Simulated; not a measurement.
# EuAl2Ga2: which magnetic order is lowest

Wanted: the moments of EuAl2Ga2 and the energy of each order that was tried.

Calculated with an electronic-structure code; PBE with U = 7.8 eV on Eu f; plane-wave spin-polarised DFT, collinear, default PAW files, self-consistent single point.

**1. The structure**

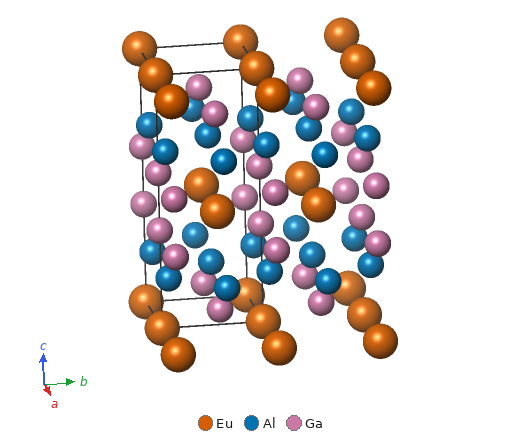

The starting structure, seen slightly off an axis (europium orange, aluminium blue, gallium pink). 2×2×1 cells are drawn. This picture shows the conventional cell, with its axes. Some periodic images of atoms are drawn too.

**2. Run 1 (ferro +)**

The first start has every moment pointing the same way.

Contents of input.yaml:

```yaml
crystal:
  lattice:
    - [-2.1361520742, 2.1361520742, 5.4806055178]
    - [2.1361520742, -2.1361520742, 5.4806055178]
    - [2.1361520742, 2.1361520742, -5.4806055178]
  atoms:
    - { symbol: Eu, position: [0.0, 0.0, 0.0], spin: 7.0 }
    - { symbol: Al, position: [0.75, 0.25, 0.5] }
    - { symbol: Al, position: [0.25, 0.75, 0.5] }
    - { symbol: Ga, position: [0.61412168, 0.61412168, 0.0] }
    - { symbol: Ga, position: [0.38587832, 0.38587832, 0.0] }
magnetization:
  spin_polarized: true
kpoints:
  mp_grid: { grid: [12, 12, 12] }
hamiltonian:
  xc: pbe
  hubbard:
    sites: [{ species: Eu, l: f, u_eff: 7.8 }]
    projectors: ortho-atomic
scf:
  occupations: { method: fermi_dirac, width: 0.15 }
  lower_state_search: "off"
checkpoint:
  write: ground.run
  compress: false
  write_wavefunctions: false
  write_every: 100000
```

Command:

```
$ dft run input.yaml --threads 4 --pin off --max-ram 8192MiB --backend cpu --events-out ev --progress --plain --runs-dir out
```

Numbers of over 12 decimals in the logs are rounded to 6 here.

The log of the run:

```text
basis.fft_grid_basis auto: the FFT boxes are laid along the combinations [[1, 0, 1], [0, 1, 1], [0, 0, 1]] of the cell's own vectors, 4.272, 4.272 and 6.258 Å long. The dense box has 30×30×45 points. Along the cell's own vectors, as sized, it would have 45×45×45, 2.25 times as many. Of the 16 symmetry operations that the crystal satisfies within crystal.symmetry.tolerance (time reversal apart; of a slab, those that k [...]
band count auto-derived: 35, from the close of a first SCF at 34 (N_el = 49.0; filled up to band 25; 34 by the electrons, moments and atoms)
Engine: dft, aarch64-unknown-linux-gnu
Pseudopotentials: kind: paw
Pseudopotential: Eu, paw, valence charge 17, recommended cutoff 420 eV (normal), Eu.paw
Pseudopotential: Al, paw, valence charge 3, recommended cutoff 420 eV (normal), Al.paw
Pseudopotential: Ga, paw, valence charge 13, recommended cutoff 420 eV (normal), Ga.paw
Functional definition: PBE
  parameter kappa = 0.804
  parameter beta = 0.066725
  exchange = pbe_x(kappa = kappa, mu = beta*pi^2/3)
  correlation = pbe_c(beta = beta)
Crystal: 5 atoms, lattice volume = 100.035 Å³
Basis set: ecut = 420 eV, 1971 PW (Γ), FFT grids on a1+a3, a2+a3, a3
Bands: 34, of which v1, the nominal top of the filled ones, is band 25 counted from 1 (24 counted from 0)
Symmetry: 16 space group operations
Space group: I4/mmm (ITA 139), of the structure as read, at distance tolerance 4.6e-5 Å
Magnetic group: BNS 139.531 (UNI 1191), of the structure as read, at distance tolerance 4.6e-5 Å
k-points: 163 of 1728
Non-local potential: Eu, projectors of the file, l = 0: 3, l = 1: 2, l = 2: 2, l = 3: 3
Non-local potential: Al, projectors of the file, l = 0: 2, l = 1: 2, l = 2: 1
Non-local potential: Ga, projectors of the file, l = 0: 2, l = 1: 2, l = 2: 3, l = 3: 1
PAW form: soft (Blöchl's): semilocal exchange-correlation on the pseudo side does not see the compensation charge
PAW one-centre angular grid: Eu, 590 points (default); XC on 64 Gauss nodes
PAW one-centre angular grid: Al, 110 points (default); XC on 64 Gauss nodes
PAW one-centre angular grid: Ga, 590 points (default); XC on 64 Gauss nodes
Initial density: superposition of atomic densities (chi_scale 0.1, normalization cell)
Starting moments: Σ|m| = 7 μB on 1 of 5 sites
Initial wavefunctions: pseudopotential atomic-orbital guess
Functional: x = pbe(κ = 0.804, μ = 0.219515), c = pbe(β = 0.066725)
SCF iter   1: F=—  HF=-17407.473473 eV  |F-HF|=—  |Δ(HF+E_count)|=         —  Δρ=2.05e-1 (↑2.05e-1 ↓1.56e-1)  dr2=3.10e0  dr2_m=2.95e1  M=7.405 μB ∫|m|=7.593 μB  β_m=1.00  ethr=3.10e-3  ⟨swp⟩=6.2  Hψ=50339  notcnv=0
preconditioner: auto → Kerker (q_TF=auto, 2.422 Å⁻¹)  [metal: Δε(μ)=0.003 eV  Ē_g=13.906 eV  σ=0.150 eV  W_gap=0.01  n_scr=32 (ndim 8)  ℏωp=25.5 eV  f_vac=0.000  D(μ)=1.67/eV (n_scr^D=10)]
spin=Collinear: Kerker preconditioning applied to the charge; magnetization (m = ρ↑ − ρ↓) channel mixes plain (no charge-response kernel on spin).
SCF iter   2: F=—  HF=-17400.432193 eV  |F-HF|=—  |Δ(HF+E_count)|=    7.04e0  Δρ=3.71e-2 (↑3.71e-2 ↓1.81e-2)  dr2=8.68e-1  dr2_m=5.59e-1  M=7.184 μB ∫|m|=7.397 μB  β_m=1.00  ethr=3.10e-3  ⟨swp⟩=3.2  Hψ=29942  notcnv=0  defer=529
SCF iter   3: F=—  HF=-17402.864303 eV  |F-HF|=—  |Δ(HF+E_count)|=    2.43e0  Δρ=8.98e-3 (↑8.98e-3 ↓6.31e-3)  dr2=1.86e-1  dr2_m=7.61e-3  M=7.117 μB ∫|m|=7.305 μB  β_m=1.00  ethr=1.77e-3  ⟨swp⟩=3.3  Hψ=21154  notcnv=0  defer=524
SCF iter   4: F=—  HF=-17406.011752 eV  |F-HF|=—  |Δ(HF+E_count)|=    3.15e0  Δρ=6.40e-3 (↑6.40e-3 ↓2.83e-3)  dr2=1.84e-2  dr2_m=1.52e-2  M=7.093 μB ∫|m|=7.265 μB  β_m=0.30  ethr=3.79e-4  ⟨swp⟩=2.8  Hψ=22696  notcnv=0  defer=513
SCF iter   5: F=—  HF=-17407.813940 eV  |F-HF|=—  |Δ(HF+E_count)|=    1.80e0  Δρ=4.56e-3 (↑1.96e-3 ↓4.56e-3)  dr2=8.11e-3  dr2_m=8.60e-3  M=7.098 μB ∫|m|=7.265 μB  β_m=1.00  ethr=3.76e-5  ⟨swp⟩=2.5  Hψ=24343  notcnv=0  defer=476
SCF iter   6: F=—  HF=-17408.536019 eV  |F-HF|=—  |Δ(HF+E_count)|=   7.22e-1  Δρ=2.00e-3 (↑1.21e-3 ↓2.00e-3)  dr2=2.70e-3  dr2_m=1.47e-3  M=7.095 μB ∫|m|=7.256 μB  β_m=1.00  ethr=1.65e-5  ⟨swp⟩=2.2  Hψ=20445  notcnv=0  defer=470
SCF iter   7: F=—  HF=-17408.942908 eV  |F-HF|=—  |Δ(HF+E_count)|=   4.07e-1  Δρ=1.69e-3 (↑1.69e-3 ↓8.73e-4)  dr2=8.85e-4  dr2_m=1.44e-3  M=7.092 μB ∫|m|=7.253 μB  β_m=0.30  ethr=5.51e-6  ⟨swp⟩=2.5  Hψ=21553  notcnv=0  defer=458
SCF iter   8: F=—  HF=-17409.086757 eV  |F-HF|=—  |Δ(HF+E_count)|=   1.44e-1  Δρ=1.12e-3 (↑6.42e-4 ↓1.12e-3)  dr2=4.16e-4  dr2_m=6.08e-4  M=7.095 μB ∫|m|=7.255 μB  β_m=1.00  ethr=1.81e-6  ⟨swp⟩=2.2  Hψ=20126  notcnv=0  defer=446
SCF iter   9: F=—  HF=-17409.159495 eV  |F-HF|=—  |Δ(HF+E_count)|=   7.27e-2  Δρ=1.66e-3 (↑1.66e-3 ↓1.88e-4)  dr2=1.72e-3  dr2_m=7.50e-4  M=7.093 μB ∫|m|=7.253 μB  β_m=0.30  ethr=8.48e-7  ⟨swp⟩=2.6  Hψ=21935  notcnv=0  defer=440
SCF iter  10: F=—  HF=-17409.191875 eV  |F-HF|=—  |Δ(HF+E_count)|=   3.24e-2  Δρ=6.33e-4 (↑6.33e-4 ↓3.31e-4)  dr2=7.03e-5  dr2_m=2.10e-4  M=7.095 μB ∫|m|=7.255 μB  β_m=1.00  ethr=8.48e-7  ⟨swp⟩=2.0  Hψ=19012  notcnv=0  defer=436
[...]
SCF iter  12: F=—  HF=-17409.217572 eV  |F-HF|=—  |Δ(HF+E_count)|=   7.75e-3  Δρ=9.91e-5 (↑5.56e-5 ↓9.91e-5)  dr2=4.16e-6  dr2_m=4.88e-6  M=7.096 μB ∫|m|=7.256 μB  β_m=0.30  ethr=4.69e-9  ⟨swp⟩=3.2  Hψ=27107  notcnv=0  defer=431
Mixer restart at iter 12: flushing history
spin-set hold released at iteration 12 (settled: charge residual and site-moment steps within their bounds): the magnetisation degrees of freedom join the quasi-Newton model from the next iteration; the mixer history was flushed
SCF iter  13: F=—  HF=-17409.221362 eV  |F-HF|=—  |Δ(HF+E_count)|=   3.79e-3  Δρ=1.33e-4 (↑8.55e-5 ↓1.33e-4)  dr2=3.63e-6  dr2_m=1.05e-5  M=7.096 μB ∫|m|=7.256 μB  β_m=0.65  ethr=4.69e-9  ⟨swp⟩=3.0  Hψ=22857  notcnv=0  defer=427
SCF iter  14: F=—  HF=-17409.225214 eV  |F-HF|=—  |Δ(HF+E_count)|=   3.85e-3  Δρ=1.48e-4 (↑1.48e-4 ↓7.88e-5)  dr2=3.76e-6  dr2_m=1.17e-5  M=7.096 μB ∫|m|=7.255 μB  β_m=0.80  ethr=4.69e-9  ⟨swp⟩=3.1  Hψ=27449  notcnv=0  defer=424
SCF iter  15: F=—  HF=-17409.225218 eV  |F-HF|=—  |Δ(HF+E_count)|=   3.76e-6  Δρ=3.23e-5 (↑3.23e-5 ↓2.46e-5)  dr2=2.28e-6  dr2_m=1.16e-7  M=7.096 μB ∫|m|=7.255 μB  β_m=0.72  ethr=4.69e-9  ⟨swp⟩=2.0  Hψ=18960  notcnv=0  defer=424
SCF iter  16: F=—  HF=-17409.225217 eV  |F-HF|=—  |Δ(HF+E_count)|=   1.47e-6  Δρ=1.53e-5 (↑1.53e-5 ↓6.71e-6)  dr2=8.05e-8  dr2_m=1.08e-7  M=7.096 μB ∫|m|=7.255 μB  β_m=0.74  ethr=2.04e-10  ⟨swp⟩=9.6  Hψ=53412  notcnv=0
SCF iter  17: F=-17409.225217 eV  HF=-17409.225217 eV  |F-HF|=4.47e-9  |Δ(HF+E_count)|=   3.76e-8  Δρ=5.17e-6 (↑5.17e-6 ↓2.60e-6)  dr2=1.02e-8  dr2_m=1.33e-8  M=7.096 μB ∫|m|=7.255 μB  ethr=1.64e-10  ⟨swp⟩=3.1  Hψ=23307  notcnv=0
SCF 1, on 34 bands, converged in 17 iterations: F = -17409.225217 eV; the run's SCF on all bands comes behind
  greatest PAW one-centre occupation: 1.000 electrons in one spin orbital (limit 2), on the Eu atom at site 0 (counted from 0), in its partial waves of l = 0
The result of the SCF on 34 bands, without forces or a stress, told ahead of the SCF on all bands, whose result is the run's:
SCF converged after 17 iterations
Magnetization: 7.0959 μB (28.0479 up, 20.9521 down)
Absolute magnetization: 7.2552 μB (∫|ρ↑−ρ↓|, with the PAW one-centre terms)
Spin contamination: 0.0952 ħ² per cell (⟨S²⟩ above its minimum at these occupations)
Per-site moments (μB) at R_I (Å): [(6.950296, 1.348760), (-0.012539, 1.074199), (-0.012539, 1.074199), (-0.00918536, 1.032002), (-0.00918536, 1.032002)]
Free energy (F): -17409.225217 eV
Harris-Foulkes:  -17409.225217 eV  (|F-HF|=4.47e-9)
Internal energy: -17409.107377 eV  (E = F + TS)
E sigma→0 (E₀):  -17409.166297 eV
Entropy (-TS):   -0.117839 eV (-23.568 meV/atom)
Fermi energy:    10.291349 eV
--- Per-component energies (eV) ---
  E_band       = -59.363432
  E_kinetic    = 629.978790
  E_local      = -6234.561868  (includes V_loc(G=0)·N_el)
  E_nonlocal   = 1344.850952
  E_hartree    = 2826.007428
  E_xc         = -396.787872
  E_vxc        = -379.355289  (∫ρ·V_xc dr)
  E_hubbard    = 0.233970  (on-site DFT+U / exact-exchange correction)
  E_vhub       = -26.655278  (the Hubbard potential's part of the band-sum identity)
  E_paw        = -11297.657260  (= ΣΔE_a)
  E_vpaw       = -1045.639333  (= ΣTr[D̂ρ^β])
  E_aug_tail   = -0.000225  (compensation charges beyond the density's cutoff)
  E_ewald      = -4281.171291
  E_smearing   = -0.117839  (= −TS)
  E_closure    = 0.000000  (closes the sum)
  Σ components = -17409.225217   (vs F -17409.225217, Δ=0.00e0)
--- Band table (eV; the first three rows and the last of 326) ---
  k-point 0 ↑: bands = [... 21 lower, 7.5395, 7.5790, 7.5804, 7.8963, 7.8963, 9.8188, 9.9093, 10.8126, ... 5 higher]
  k-point 1 ↑: bands = [... 21 lower, 7.5365, 7.5432, 7.5820, 7.6584, 7.8904, 9.4206, 10.0477, 10.5458, ... 5 higher]
  k-point 2 ↑: bands = [... 21 lower, 7.5280, 7.5613, 7.5850, 7.5874, 7.8542, 8.8119, 8.9396, 11.9016, ... 5 higher]
  k-point 162 ↓: bands = [... 21 lower, 11.2156, 11.2156, 11.4808, 13.1129, 13.4939, 14.6501, 14.6501, 14.7160, ... 5 higher]
Bands: 35, of which v1, the nominal top of the filled ones, is band 25 counted from 1 (24 counted from 0)
Initial density: handed on by an earlier stage of this run
Starting moments: Σ|m| = 7 μB on 1 of 5 sites; this step starts from the density that it was given
iter 1 solved again at ethr=1.08e-7 eV; its pass at ethr=3.10e-3 eV (dr2=5.29e-5 eV) is discarded
SCF iter   1: F=—  HF=-17409.225217 eV  |F-HF|=—  |Δ(HF+E_count)|=         —  Δρ=5.13e-6 (↑5.13e-6 ↓2.62e-6)  dr2=9.61e-9  dr2_m=1.33e-8  M=7.096 μB ∫|m|=7.255 μB  β_m=0.30  ethr=1.08e-7  ⟨swp⟩=3.8  Hψ=91907  notcnv=0
eigensolver tolerance schedule: the retry pair's looser diagonalisation over-reported the residual by 5502.79 of it (diagonalisation noise at 0.24 of the residual, at the tolerance the schedule requests for it); recorded, not acted on — ethr = c·dr2/N_el stays at c = 1.0e-1
preconditioner: auto → Kerker (q_TF=auto, 2.422 Å⁻¹)  [metal: Δε(μ)=0.008 eV  Ē_g=14.606 eV  σ=0.150 eV  W_gap=0.01  n_scr=32 (ndim 8)  ℏωp=25.5 eV  f_vac=0.000  D(μ)=1.57/eV (n_scr^D=10)]
spin=Collinear: Kerker preconditioning applied to the charge; magnetization (m = ρ↑ − ρ↓) channel mixes plain (no charge-response kernel on spin).
SCF iter   2: F=-17409.225217 eV  HF=-17409.225217 eV  |F-HF|=2.70e-9  |Δ(HF+E_count)|=   5.13e-8  Δρ=2.68e-6 (↑2.68e-6 ↓2.00e-6)  dr2=2.46e-9  dr2_m=4.82e-9  M=7.096 μB ∫|m|=7.255 μB  ethr=1.96e-11  ⟨swp⟩=9.4  Hψ=49047  notcnv=0
SCF 2 converged in 2 iterations: F = -17409.225217 eV  dr2 = 2.46e-9
SCF converged after 19 iterations (17 of them on 34 bands)
Magnetization: 7.0959 μB (28.0479 up, 20.9521 down)
Absolute magnetization: 7.2552 μB (∫|ρ↑−ρ↓|, with the PAW one-centre terms)
Spin contamination: 0.0952 ħ² per cell (⟨S²⟩ above its minimum at these occupations)
Per-site moments (μB) at R_I (Å): [(6.950304, 1.348760), (-0.012539, 1.074199), (-0.012539, 1.074199), (-0.00918562, 1.032002), (-0.00918562, 1.032002)]
Free energy (F): -17409.225217 eV
Harris-Foulkes:  -17409.225217 eV  (|F-HF|=2.70e-9)
Internal energy: -17409.107377 eV  (E = F + TS)
E sigma→0 (E₀):  -17409.166297 eV
Entropy (-TS):   -0.117839 eV (-23.568 meV/atom)
Fermi energy:    10.291348 eV
--- Per-component energies (eV) ---
  E_band       = -59.364268
  E_kinetic    = 629.978823
  E_local      = -6234.564564  (includes V_loc(G=0)·N_el)
  E_nonlocal   = 1344.851752
  E_hartree    = 2826.009476
  E_xc         = -396.787843
  E_vxc        = -379.355244  (∫ρ·V_xc dr)
  E_hubbard    = 0.233954  (on-site DFT+U / exact-exchange correction)
  E_vhub       = -26.655288  (the Hubbard potential's part of the band-sum identity)
  E_paw        = -11297.657460  (= ΣΔE_a)
  E_vpaw       = -1045.639826  (= ΣTr[D̂ρ^β])
  E_aug_tail   = -0.000225  (compensation charges beyond the density's cutoff)
  E_ewald      = -4281.171291
  E_smearing   = -0.117839  (= −TS)
  E_closure    = 0.000000  (closes the sum)
  Σ components = -17409.225217   (vs F -17409.225217, Δ=0.00e0)
--- Band table (eV; the first three rows and the last of 326) ---
  k-point 0 ↑: bands = [... 21 lower, 7.5394, 7.5789, 7.5803, 7.8963, 7.8963, 9.8188, 9.9093, 10.8126, ... 6 higher]
  k-point 1 ↑: bands = [... 21 lower, 7.5364, 7.5431, 7.5819, 7.6583, 7.8904, 9.4206, 10.0477, 10.5458, ... 6 higher]
  k-point 2 ↑: bands = [... 21 lower, 7.5279, 7.5612, 7.5849, 7.5873, 7.8542, 8.8119, 8.9396, 11.9016, ... 6 higher]
  k-point 162 ↓: bands = [... 21 lower, 11.2156, 11.2156, 11.4808, 13.1129, 13.4939, 14.6501, 14.6501, 14.7160, ... 6 higher]
Occupation matrices written to <dir>
```

It took 43 s on 4 threads of Arm Neoverse V2, shared host; peak memory 1.2 GiB.

The column dr2 measures how far the density is from self-consistency, as an energy; F and HF (Harris–Foulkes) agree once it is small.

Site moment by atom:

| atom | site moment (μB) |
| --- | --- |
| Eu1 | 6.95 |
| Al2 | -0.01 |
| Al3 | -0.01 |
| Ga4 | -0.01 |
| Ga5 | -0.01 |

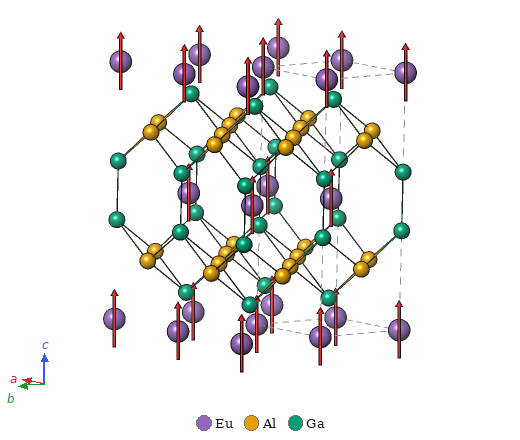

Site moment as arrows, the longest 6.95 μB. Up and down stand for the sign. Arrows give size and sign along the axis of quantisation, drawn up and down the page. 2×2×1 conventional cells are drawn. Some periodic images of atoms are drawn too.

The run ends ferromagnetic, with moments up to 6.95 μB.

(Continued in part 2 of 2.)

[Logs and program files are shortened in this print: banners, set-up blocks, solver, clock and traceback lines can be left out without a mark of their own.]

[Logs are printed without paths, hosts, clocks, repeated set-up lines and the standing remarks that a program may print on its own settings, such as how far it seeks lower states.]

[Hosts, paths, dates, database ids (printed as entryN), source tags and the programs' standing remarks are cut or masked in the printed files.]

[Where a cell is said to come from a database of computed structures, the database is the Materials Project.]
